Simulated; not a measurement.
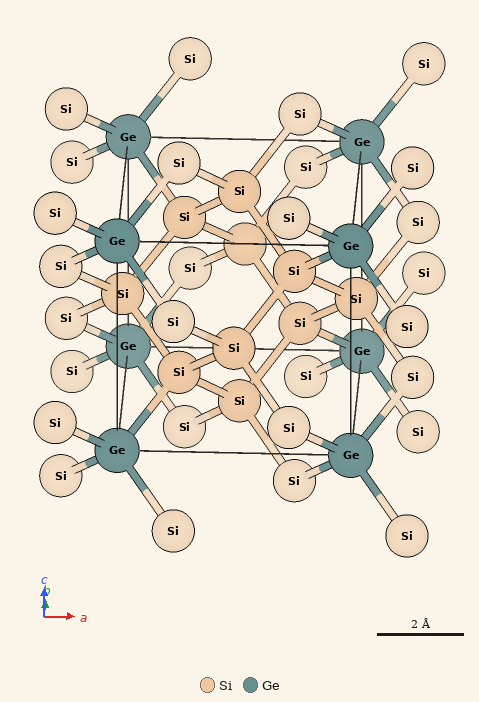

*The structure as given in the input (ball-and-stick view of the cell of the calculation, seen at an oblique angle; neighbours outside the cell are drawn fainter). An atom can appear more than once, as a periodic image.*

**Geometry relaxation, with input and output: GeSi$_{7}$ (part 1 of 2)**

The run: geometry relaxation of GeSi$_{7}$ (P-43m, 8 atoms in the cell). Method and program: DFT, r2SCAN, plane waves, PAW, no spin polarisation.

The structure derives from a Materials Project entry. The geometry comes from this level: PBE.

Input:
```yaml
crystal:
  lattice:
    - [5.5008315267, 0.0, 0.0]
    - [0.0, 5.5008315267, 0.0]
    - [0.0, 0.0, 5.5008315267]
  atoms:
    - { symbol: Si, position: [0.252889256, 0.252889256, 0.252889256] }
    - { symbol: Si, position: [0.0, 0.5, 0.5] }
    - { symbol: Si, position: [0.5, 0.5, 0.0] }
    - { symbol: Si, position: [0.5, 0.0, 0.5] }
    - { symbol: Si, position: [0.747110744, 0.252889256, 0.747110744] }
    - { symbol: Si, position: [0.747110744, 0.747110744, 0.252889256] }
    - { symbol: Si, position: [0.252889256, 0.747110744, 0.747110744] }
    - { symbol: Ge, position: [0.0, 0.0, 0.0] }
kpoints:
  mp_grid: { grid: [4, 4, 4] }
hamiltonian:
  xc: r2scan
scf:
  occupations: { method: fermi_dirac, width: 0.02 }
relax:
  f_tol: 0.005
  cell: {}
output:
  write_density: true
  write_potential: true
  elf: true
  volumetric_format: npy
```

Run on 4 threads of Intel Xeon @ 2.50GHz (Skylake/Cascade Lake), 192 GiB of memory available, shared host.

Launched with:
```bash
dft run input.yaml --threads 4 --pin off --max-ram 5529MiB --backend cpu --events-out ev --progress --plain --runs-dir out
```

Output:
```
Engine: dft, x86_64-unknown-linux-gnu
Pseudopotentials: kind: paw
Pseudopotential: Si, paw, valence charge 4, recommended cutoff 500 eV (meta_gga), Si.paw
Pseudopotential: Ge, paw, valence charge 14, recommended cutoff 500 eV (meta_gga), Ge.paw
Functional definition: r2SCAN
  parameter k0 = 0.174
  parameter k1 = 0.065
  parameter a1 = 4.9479
  exchange = r2scan_x(k0 = k0, k1 = k1, a1 = a1)
  correlation = r2scan_c
Crystal: 8 atoms, lattice volume = 166.450 Å³
Basis set: ecut = 500 eV, 4169 PW (Γ), exchange–correlation on 180×180×180 points (64 copies of the dense FFT grid, shifted against one another)
Bands: 29, of which v1, the nominal top of the filled ones, is band 21 counted from 1 (20 counted from 0)
Symmetry: 24 space group operations
Space group: P-43m (ITA 215), of the structure as read, at distance tolerance 5.5e-5 Å
k-points: 10 of 64 (time reversal used)
Non-local potential: Si, projectors of the file, l = 0: 2, l = 1: 2, l = 2: 2
Non-local potential: Ge, projectors of the file, l = 0: 2, l = 1: 2, l = 2: 3, l = 3: 1
PAW form: soft (Blöchl's): semilocal exchange-correlation on the pseudo side does not see the compensation charge
PAW frozen core: Si, regenerated for the run's functional (the file was generated under x = pbe(κ = 0.804, μ = 0.2195149727645171), c = pbe(β = 0.06672455060314922))
PAW frozen core: Ge, regenerated for the run's functional (the file was generated under x = pbe(κ = 0.804, μ = 0.2195149727645171), c = pbe(β = 0.06672455060314922))
PAW one-centre angular grid: Si, 302 points (default); XC on 160 Gauss nodes
PAW one-centre angular grid: Ge, 590 points (default); XC on 160 Gauss nodes
Initial density: superposition of atomic densities (neutral atoms: chi_scale 0, normalization atom), corrected by the library's trained network
Initial wavefunctions: pseudopotential atomic-orbital guess
Functional: x = r2scan, c = r2scan; τ floored in thin density (d = 2e-4 eV/Å³)
SCF iter   1: F=—  HF=-8776.258955 eV  |F-HF|=—  |Δ(HF+E_count)|=         —  Δρ=3.98e-3  dr2=2.97e-2  dr2_τ=4.16e-2  ethr=1.77e-3  ⟨swp⟩=7.3  Hψ=1512  notcnv=0
preconditioner: auto → Resta (q_TF=auto, 2.169 Å⁻¹)  ε∞=4.8  [insulator: Δε(μ)=0.573 eV  Ē_g=8.392 eV  σ=0.020 eV  W_gap=1.00  n_scr=26 (ndim 8)  ℏωp=16.3 eV  f_vac=0.000  D(μ)=0.00/eV (n_scr^D=0)  ε∞_Penn≈4.8]
SCF iter   2: F=—  HF=-8776.308304 eV  |F-HF|=—  |Δ(HF+E_count)|=   4.93e-2  Δρ=2.09e-3  dr2=6.62e-3  dr2_τ=3.99e-5  ethr=7.07e-5  ⟨swp⟩=3.0  Hψ=651  notcnv=0  defer=30
SCF iter   3: F=—  HF=-8776.307143 eV  |F-HF|=—  |Δ(HF+E_count)|=   1.16e-3  Δρ=1.10e-3  dr2=1.62e-3  dr2_τ=1.40e-5  ethr=1.58e-5  ⟨swp⟩=2.0  Hψ=310  notcnv=0  defer=30
SCF iter   4: F=—  HF=-8776.306780 eV  |F-HF|=—  |Δ(HF+E_count)|=   3.63e-4  Δρ=1.19e-4  dr2=1.98e-5  dr2_τ=3.35e-7  ethr=3.87e-6  ⟨swp⟩=2.6  Hψ=388  notcnv=0  defer=30
SCF iter   5: F=—  HF=-8776.306767 eV  |F-HF|=—  |Δ(HF+E_count)|=   1.23e-5  Δρ=2.74e-5  dr2=1.42e-6  dr2_τ=1.15e-8  ethr=4.70e-8  ⟨swp⟩=2.0  Hψ=464  notcnv=0  defer=30
SCF iter   6: F=-8776.306768 eV  HF=-8776.306768 eV  |F-HF|=4.34e-9  |Δ(HF+E_count)|=   4.72e-7  Δρ=4.75e-6  dr2=5.21e-8  dr2_τ=5.73e-10  ethr=2.38e-10  ⟨swp⟩=7.0  Hψ=1857  notcnv=0
SCF 1 converged in 6 iterations: F = -8776.306768 eV  dr2 = 5.21e-8
  greatest PAW one-centre occupation: 0.998 electrons in one spin orbital (limit 2), on the Ge atom at site 7 (counted from 0), in its partial waves of l = 2
relax step   1: F+E_penalty+E_count = -8776.30676783 eV  Δ(F+E_penalty+E_count) = +0.000e0 eV  max|allowed force component| = 4.028e-2 eV/Å  Δτ_max = 0.0000 Å  P = -1.587 GPa  Ω = 166.450 Å³  (6 SCF iters, dr2 threshold 1.00e-7 eV, accepted)
Crystal: 8 atoms, lattice volume = 163.915 Å³
Basis set: ecut = 500 eV, 4139 PW (Γ), exchange–correlation on 180×180×180 points (64 copies of the dense FFT grid, shifted against one another)
Initial density: handed on by an earlier stage of this run
Initial wavefunctions: those handed on with the density
iter 1 solved again at ethr=3.58e-6 eV; its pass at ethr=3.10e-3 eV (dr2=1.50e-3 eV) is discarded
SCF iter   1: F=—  HF=-8776.318317 eV  |F-HF|=—  |Δ(HF+E_count)|=         —  Δρ=8.18e-4  dr2=1.51e-3  dr2_τ=5.22e-4  ethr=3.58e-6  ⟨swp⟩=2.3  Hψ=1631  notcnv=0
preconditioner: auto → Resta (q_TF=auto, 2.174 Å⁻¹)  ε∞=4.8  [insulator: Δε(μ)=0.599 eV  Ē_g=8.447 eV  σ=0.020 eV  W_gap=1.00  n_scr=26 (ndim 8)  ℏωp=16.4 eV  f_vac=0.000  D(μ)=0.00/eV (n_scr^D=0)  ε∞_Penn≈4.8]
SCF iter   2: F=—  HF=-8776.321945 eV  |F-HF|=—  |Δ(HF+E_count)|=   3.63e-3  Δρ=5.73e-4  dr2=7.73e-4  dr2_τ=2.27e-6  ethr=3.58e-6  ⟨swp⟩=2.0  Hψ=513  notcnv=0
SCF iter   3: F=—  HF=-8776.321871 eV  |F-HF|=—  |Δ(HF+E_count)|=   7.34e-5  Δρ=1.32e-4  dr2=3.30e-5  dr2_τ=4.84e-7  ethr=1.84e-6  ⟨swp⟩=2.6  Hψ=434  notcnv=0
SCF iter   4: F=—  HF=-8776.321867 eV  |F-HF|=—  |Δ(HF+E_count)|=   4.67e-6  Δρ=5.91e-5  dr2=3.54e-6  dr2_τ=3.20e-8  ethr=7.85e-8  ⟨swp⟩=2.0  Hψ=500  notcnv=0
SCF iter   5: F=-8776.321868 eV  HF=-8776.321868 eV  |F-HF|=4.87e-8  |Δ(HF+E_count)|=   1.04e-6  Δρ=1.68e-5  dr2=5.47e-7  dr2_τ=1.07e-8  ethr=1.90e-9  ⟨swp⟩=9.1  Hψ=1873  notcnv=0
SCF 2 converged in 5 iterations: F = -8776.321868 eV  dr2 = 5.47e-7
relax step   2: F+E_penalty+E_count = -8776.32186757 eV  Δ(F+E_penalty+E_count) = -1.510e-2 eV  max|allowed force component| = 1.307e-2 eV/Å  Δτ_max = 0.0056 Å  P = -0.207 GPa  Ω = 163.915 Å³  energy of the carried Pulay correction = +2.169e-4 eV  (5 SCF iters, dr2 threshold 8.00e-7 eV, accepted)
Crystal: 8 atoms, lattice volume = 163.524 Å³
iter 1 solved again at ethr=1.18e-7 eV; its pass at ethr=3.10e-3 eV (dr2=4.97e-5 eV) is discarded
SCF iter   1: F=—  HF=-8776.322092 eV  |F-HF|=—  |Δ(HF+E_count)|=         —  Δρ=1.57e-4  dr2=5.22e-5  dr2_τ=1.20e-5  ethr=1.18e-7  ⟨swp⟩=2.4  Hψ=1527  notcnv=0
preconditioner: auto → Resta (q_TF=auto, 2.175 Å⁻¹)  ε∞=4.8  [insulator: Δε(μ)=0.585 eV  Ē_g=8.451 eV  σ=0.020 eV  W_gap=1.00  n_scr=26 (ndim 8)  ℏωp=16.4 eV  f_vac=0.000  D(μ)=0.00/eV (n_scr^D=0)  ε∞_Penn≈4.8]
SCF iter   2: F=—  HF=-8776.322186 eV  |F-HF|=—  |Δ(HF+E_count)|=   9.44e-5  Δρ=1.06e-4  dr2=2.52e-5  dr2_τ=7.53e-8  ethr=1.18e-7  ⟨swp⟩=2.2  Hψ=412  notcnv=0
SCF iter   3: F=—  HF=-8776.322185 eV  |F-HF|=—  |Δ(HF+E_count)|=   1.16e-6  Δρ=2.28e-5  dr2=1.09e-6  dr2_τ=1.39e-8  ethr=5.99e-8  ⟨swp⟩=2.4  Hψ=426  notcnv=0
SCF iter   4: F=-8776.322185 eV  HF=-8776.322185 eV  |F-HF|=1.04e-8  |Δ(HF+E_count)|=   2.81e-7  Δρ=9.44e-6  dr2=9.58e-8  dr2_τ=1.09e-9  ethr=2.55e-10  ⟨swp⟩=7.0  Hψ=1853  notcnv=0
SCF 3 converged in 4 iterations: F = -8776.322185 eV  dr2 = 9.58e-8
relax step   3: F+E_penalty+E_count = -8776.32218480 eV  Δ(F+E_penalty+E_count) = -3.172e-4 eV  max|allowed force component| = 4.816e-3 eV/Å  Δτ_max = 0.0018 Å  P = +0.017 GPa  Ω = 163.524 Å³  energy of the carried Pulay correction = +2.508e-4 eV  (4 SCF iters, dr2 threshold 1.07e-7 eV, accepted)
Basis set: ecut = 500 eV, 4139 PW (Γ), exchange–correlation on 160×160×160 points (64 copies of the dense FFT grid, shifted against one another)
Initial wavefunctions: pseudopotential atomic-orbital guess (no wavefunctions were taken with the density)
iter 1 solved again at ethr=1.83e-7 eV; its pass at ethr=3.10e-3 eV (dr2=7.70e-5 eV) is discarded
SCF iter   1: F=—  HF=-8776.321947 eV  |F-HF|=—  |Δ(HF+E_count)|=         —  Δρ=1.34e-5  dr2=1.24e-7  dr2_τ=4.91e-8  ethr=1.83e-7  ⟨swp⟩=3.2  Hψ=2289  notcnv=0
preconditioner: auto → Resta (q_TF=auto, 2.175 Å⁻¹)  ε∞=4.8  [insulator: Δε(μ)=0.586 eV  Ē_g=8.451 eV  σ=0.020 eV  W_gap=1.00  n_scr=26 (ndim 8)  ℏωp=16.4 eV  f_vac=0.000  D(μ)=0.00/eV (n_scr^D=0)  ε∞_Penn≈4.8]
SCF iter   2: F=—  HF=-8776.321946 eV  |F-HF|=—  |Δ(HF+E_count)|=   1.34e-6  Δρ=7.34e-6  dr2=4.03e-8  dr2_τ=1.43e-9  ethr=2.94e-10  ⟨swp⟩=2.1  Hψ=481  notcnv=0
SCF iter   3: F=—  HF=-8776.321946 eV  |F-HF|=—  |Δ(HF+E_count)|=   6.40e-8  Δρ=1.43e-6  dr2=2.00e-9  dr2_τ=6.88e-11  ethr=9.59e-11  ⟨swp⟩=2.0  Hψ=500  notcnv=0
SCF iter   4: F=—  HF=-8776.321946 eV  |F-HF|=—  |Δ(HF+E_count)|=   2.52e-9  Δρ=4.83e-7  dr2=2.43e-10  dr2_τ=7.68e-12  ethr=4.77e-12  ⟨swp⟩=2.0  Hψ=499  notcnv=0
SCF iter   5: F=-8776.321946 eV  HF=-8776.321946 eV  |F-HF|=1.27e-11  |Δ(HF+E_count)|=  3.24e-10  Δρ=1.29e-7  dr2=1.73e-11  dr2_τ=5.74e-13  ethr=1.00e-12  ⟨swp⟩=6.2  Hψ=1310  notcnv=0
SCF 4 converged in 5 iterations: F = -8776.321946 eV  dr2 = 1.73e-11
relax step   4: F+E_penalty+E_count = -8776.32194609 eV  Δ(F+E_penalty+E_count) = +2.387e-4 eV  max|allowed force component| = 4.807e-3 eV/Å  Δτ_max = 0.0000 Å  P = +0.018 GPa  Ω = 163.524 Å³  stress off target by 1.75e-2 GPa  SCF on the basis re-selected at this cell (its energy is not comparable with the rows above)  (5 SCF iters)
```

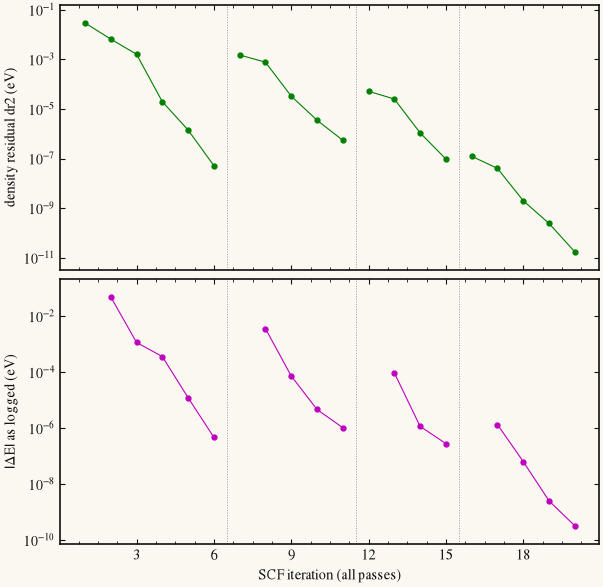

*Convergence of the self-consistent field: density residual dr2 and size of the energy change against the SCF iteration. The dotted lines part the SCF passes of the relaxation: geometry steps, rejected trials and re-solves on a re-selected basis.*

The passes take 6, 5, 4 and 5 iterations.

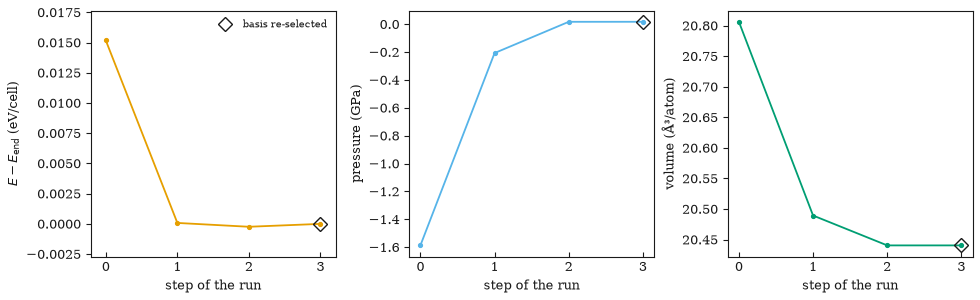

*Progress of the relaxation, step by step (the first geometry is step 0 here and step 1 in the log).*

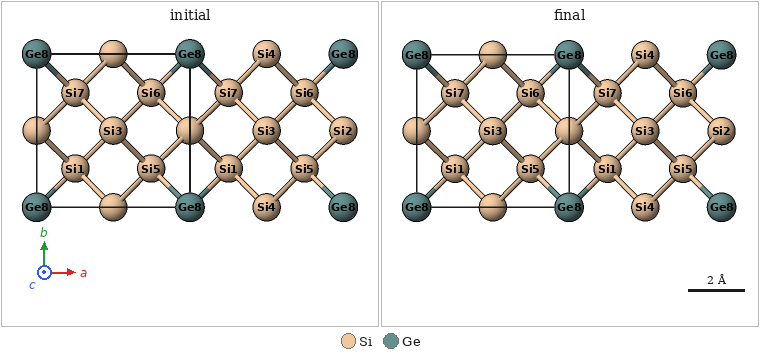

*Before (left) and after (right) the relaxation, at one scale (ball-and-stick view of the cell of the calculation, repeated 2 × 1 × 1, along the c axis).*

No atom moves by more than 0.005 Å relative to the cell. Cell: a = b = c 5.501 → 5.468 Å (−0.6 %). Volume −1.8 %. Distances before and after: Si1–Ge8 2.409 → 2.391 Å, Si1–Si2 2.373 → 2.360 Å. The space group stays P-43m (No. 215). After 2 geometry steps the energy has fallen by 15.4 meV per cell of the calculation. The largest force component goes from 0.04 to 0.0048 eV/Å. Pressure: −1.59 GPa at the start and 0.02 GPa at the end. A last SCF at the same geometry on a re-selected plane-wave basis shifts the energy by +0.2 meV per cell of the calculation. (Atoms are counted from 1 in the order of the input.)

```
basis re-selected at this cell: Δ(F+E_penalty+E_count) = +2.387e-4 eV, ΔP = +0.000 GPa vs the last step (what re-selecting the basis moved, of the pressure what is left beyond the Pulay correction that the steps carried, after the strain that the cell walked since its last selection, with what the two solves' SCF thresholds leave and, on support functions, any second-order correction that the steps lacked; it is no measure of the basis error at this ecutwfc). The dense FFT grid was sized anew with the basis: this SCF ran on 40×40×40 points, the steps before it on 45×45×45, so part of this shift can come from that change (see relax.cell in the input reference). This SCF's stress stands 1.75e-2 GPa from its target on what of the cell is left free (relax.cell.stress_tol is 5.00e-2 GPa) and its largest allowed force component is 4.81e-3 eV/Å (relax.f_tol is 5.00e-3 eV/Å): within both
SCF converged after 5 iterations
Free energy (F): -8776.321946 eV
Harris-Foulkes:  -8776.321946 eV  (|F-HF|=1.27e-11)
Internal energy: -8776.321946 eV  (E = F + TS)
E sigma→0 (E₀):  -8776.321946 eV
Entropy (-TS):   -0.000000 eV (-0.000 meV/atom)
Fermi energy:    6.712565 eV
--- Per-component energies (eV) ---
  E_band       = -148.996165
  E_kinetic    = 394.050333
  E_local      = -3218.848025  (includes V_loc(G=0)·N_el)
  E_nonlocal   = 595.251939
  E_hartree    = 1411.677015
  E_xc         = -429.765971
  E_vxc        = -416.285252  (∫ρ·V_xc dr)
  E_paw        = -5671.037291  (= ΣΔE_a)
  E_vpaw       = -343.951353  (= ΣTr[D̂ρ^β])
  E_aug_tail   = 0.000036  (compensation charges beyond the density's cutoff)
  E_vtau       = 17.432189  (kinetic-family band-sum trace: ∫τ·v_τ [+ j·A + Jᵃ·Aᵃ] dr)
  E_ewald      = -1856.029185
  E_core_change = -1.620797  (= ΣΔE_core)
  E_smearing   = -0.000000  (= −TS)
  E_closure    = 0.000000  (closes the sum)
  Σ components = -8776.321946   (vs F -8776.321946, Δ=0.00e0)
```

Time and hardware: the r2SCAN relaxation behind this (8 atoms in its input) took 17 s of wall time on 4 threads of Intel Xeon Platinum 8259CL (Skylake/Cascade Lake). The machine was shared, and the program was a development build.
